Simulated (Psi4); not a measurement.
# C2H4Cl2 (1,1-dichloroethane) at HSE06/cc-pVDZ

Aim: the vertical ionisation energy of C2H4Cl2 (1,1-dichloroethane) at HSE06/cc-pVDZ, from 2 runs. 

The calculation is run with Psi4 1.11.

1 further run of the same task is left out (set aside as unsound or not needed).

**Experimental background.**

From NIST CCCBDB, for the gas: dipole moment 2.06 D.

How close the calculation comes is told below.

## Step 1: Starting point

The species is C2H4Cl2 (8 atoms), meant as a singlet with charge 0. SMILES: `CC(Cl)Cl`. Geometry: relaxed at PBE0-D4/def2-TZVP.

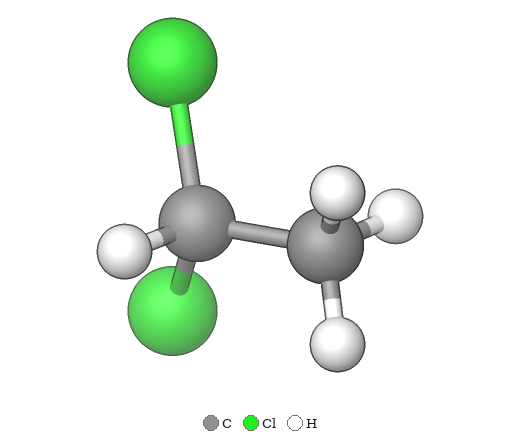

Viewed from a chosen angle; carbon grey, chlorine green, hydrogen white.

## Step 2: A single-point energy at HSE06/cc-pVDZ

c2h4cl2.in

```
memory 2200 mb

molecule {
  0 1
  C
  C 1 1.503627
  Cl 2 1.777298 1 110.84227
  Cl 2 1.777298 1 110.84208 3 -122.91601
  H 1 1.090099 2 110.3849 4 -61.4606
  H 1 1.091357 5 109.00453 2 -120.45437
  H 1 1.091366 5 109.00346 6 -119.09256
  H 2 1.087129 1 112.54827 5 179.99766
  units angstrom
  symmetry c1
}

set basis cc-pVDZ
set puream true
set e_convergence 1e-09
set d_convergence 1e-08
set scf_type pk
set dft_radial_points 99
set dft_spherical_points 590

e_tot = energy('hse06')
```

Run with:

```bash
$ psi4 -i c2h4cl2.in -o c2h4cl2.out -n 1
```

c2h4cl2.out:

```text
[...]
  Running in c1 symmetry.
[...]
  Nuclear repulsion =  209.822871830091458
[...]
  Multiplicity = 1
[...]
  Nalpha       = 25
  Nbeta        = 25
[...]
    Number of basis functions: 84
[...]
   @RKS iter   1:  -998.49778309277463   -5.26776e-03   6.90955e-03 DIIS/ADIIS
[...]
   @RKS iter  11:  -998.67812040024660   -4.54747e-12   2.05578e-09 DIIS
[...]
    Orbital Energies [Eh]
    ---------------------
    Doubly Occupied:
       1A   -101.706555     2A   -101.706555     3A    -10.342644
       4A    -10.239253     5A     -9.517224     6A     -9.517183
       7A     -7.250164     8A     -7.250163     9A     -7.240284
      10A     -7.240283    11A     -7.240002    12A     -7.240001
      13A     -0.921171    14A     -0.829439    15A     -0.756900
      16A     -0.619764    17A     -0.495590    18A     -0.472052
      19A     -0.443533    20A     -0.393973    21A     -0.393075
      22A     -0.324793    23A     -0.317455    24A     -0.299136
      25A     -0.298129
[...]
  @RKS Final Energy:  -998.67812040024660
   => Energetics <=
    Nuclear Repulsion Energy =            209.8228718300914579
    One-Electron Energy =               -1793.3696009344744198
    Two-Electron Energy =                 637.4327542029842562
    DFT Exchange-Correlation Energy =     -52.5641454988479992
    Empirical Dispersion Energy =           0.0000000000000000
    VV10 Nonlocal Energy =                  0.0000000000000000
    Total Energy =                       -998.6781204002465984
[...]
 Multipole Moments:
 ------------------------------------------------------------------------------------
     Multipole            Electronic (a.u.)      Nuclear  (a.u.)        Total (a.u.)
 ------------------------------------------------------------------------------------
 L = 1.  Multiply by 2.5417464519 to convert [e a0] to [Debye]
 Dipole X            :         -2.5481250            3.0480507            0.4999256
 Dipole Y            :         -1.3859176            1.6578260            0.2719084
 Dipole Z            :          5.8550131           -6.4488755           -0.5938624
 Magnitude           :                                                    0.8225159
[...]
```

It took 54 s on 1 thread of AMD EPYC 7R43 (Zen 3), shared host; peak memory 1.5 GiB.

## Step 3: The doublet cation: energy and gradient at UHSE06/cc-pVDZ

calc.dat

```
memory 2.2 GB

molecule {
  1 2
  C
  C 1 1.503627
  Cl 2 1.777298 1 110.84227
  Cl 2 1.777298 1 110.84208 3 -122.91601
  H 1 1.090099 2 110.3849 4 -61.4606
  H 1 1.091357 5 109.00453 2 -120.45437
  H 1 1.091366 5 109.00346 6 -119.09256
  H 2 1.087129 1 112.54827 5 179.99766
  symmetry c1
  no_reorient
  no_com
}

set {
  basis cc-pVDZ
  reference uks
  puream true
  e_convergence 1e-09
  d_convergence 1e-08
  scf_type pk
  dft_radial_points 99
  dft_spherical_points 590
  maxiter 100
}

E, wfn = gradient('hse06', return_wfn=True)
```

Run with:

```bash
$ psi4 -i calc.dat -o calc.out -n 1
```

calc.out:

```text
[...]
  Running in c1 symmetry.
[...]
  Nuclear repulsion =  209.822871830091458
[...]
  Multiplicity = 2
[...]
  Nalpha       = 25
  Nbeta        = 24
[...]
    Number of basis functions: 84
[...]
   @UKS iter   1:  -998.09797848157370    3.94537e-01   6.89428e-03 ADIIS/DIIS
[...]
   @UKS iter  17:  -998.27688431935849   -6.82121e-13   6.50461e-09 DIIS
[...]
   @S^2 Observed:                7.550970951E-01
[...]
    Orbital Energies [Eh]
    ---------------------
    Alpha Occupied:
       1A   -102.007357     2A   -102.007357     3A    -10.575498
       4A    -10.434795     5A     -9.815281     6A     -9.815242
       7A     -7.549950     8A     -7.549949     9A     -7.543419
      10A     -7.543418    11A     -7.534393    12A     -7.534393
      13A     -1.190252    14A     -1.114837    15A     -0.980112
      16A     -0.850282    17A     -0.732672    18A     -0.716395
      19A     -0.680053    20A     -0.616330    21A     -0.611877
      22A     -0.592590    23A     -0.583137    24A     -0.576806
      25A     -0.551893
    Alpha Virtual:
[...]
  @UKS Final Energy:  -998.27688431935849
   => Energetics <=
    Nuclear Repulsion Energy =            209.8228718300914579
    One-Electron Energy =               -1780.2783852268203191
    Two-Electron Energy =                 624.4479634834294757
    DFT Exchange-Correlation Energy =     -52.2693344060592437
    Empirical Dispersion Energy =           0.0000000000000000
    VV10 Nonlocal Energy =                  0.0000000000000000
    Total Energy =                       -998.2768843193584871
[...]
 Multipole Moments:
 ------------------------------------------------------------------------------------
     Multipole            Electronic (a.u.)      Nuclear  (a.u.)        Total (a.u.)
 ------------------------------------------------------------------------------------
 L = 1.  Multiply by 2.5417464519 to convert [e a0] to [Debye]
 Dipole X            :         -2.6010765            3.0480507            0.4469742
 Dipole Y            :         -1.4147181            1.6578260            0.2431079
 Dipole Z            :          5.9947564           -6.4488755           -0.4541191
 Magnitude           :                                                    0.6819908
[...]
  -Total Gradient:
     Atom            X                  Y                   Z
    ------   -----------------  -----------------  -----------------
       1        0.008829891449     0.004811162303    -0.009359371117
       2       -0.022080173789    -0.012010408863     0.029619937469
       3        0.015677745854    -0.001022629356    -0.011307010846
       4        0.007662007924     0.013716620746    -0.011307680334
       5        0.004965845626     0.002699982200     0.003563085903
       6       -0.002552867105    -0.007603283412     0.002391681255
       7       -0.007765503556     0.001984825972     0.002389964022
       8       -0.004732971409    -0.002574107219    -0.005987546826
[...]
```

Run time: 3.5 min. Hardware: 1 thread of AMD EPYC 7R43 (Zen 3), shared host; peak memory 1.5 GiB.

## Step 4: What came out

At HSE06/cc-pVDZ:

| quantity | value |
| --- | --- |
| singlet C2H4Cl2: total energy | -998.67812 Eh |
| singlet C2H4Cl2: dipole moment | 2.09 D |
| singlet C2H4Cl2: HOMO energy | -8.11 eV |
| singlet C2H4Cl2: LUMO energy | -0.03 eV |
| singlet C2H4Cl2: HOMO–LUMO gap | 8.08 eV |
| doublet cation: total energy | -998.27688 Eh |
| doublet cation: HOMO energy (highest over α and β) | -14.80 eV |
| doublet cation: LUMO energy (lowest over α and β) | -13.70 eV |
| doublet cation: ⟨S²⟩ | 0.755 |
| doublet cation: largest force on an atom | 1.998 eV/Å |
| vertical ionisation energy (to the doublet cation) | 10.918 eV |

**Reading.** Removing an electron at fixed nuclei costs 10.92 eV (252 kcal/mol). The negative HOMO energy of the first species, 8.11 eV, lies 2.81 eV below that difference. At HSE06/cc-pVDZ: The measured dipole moment is 2.06 D (NIST CCCBDB); the computed value is 0.03 D (1.5 %) too high.
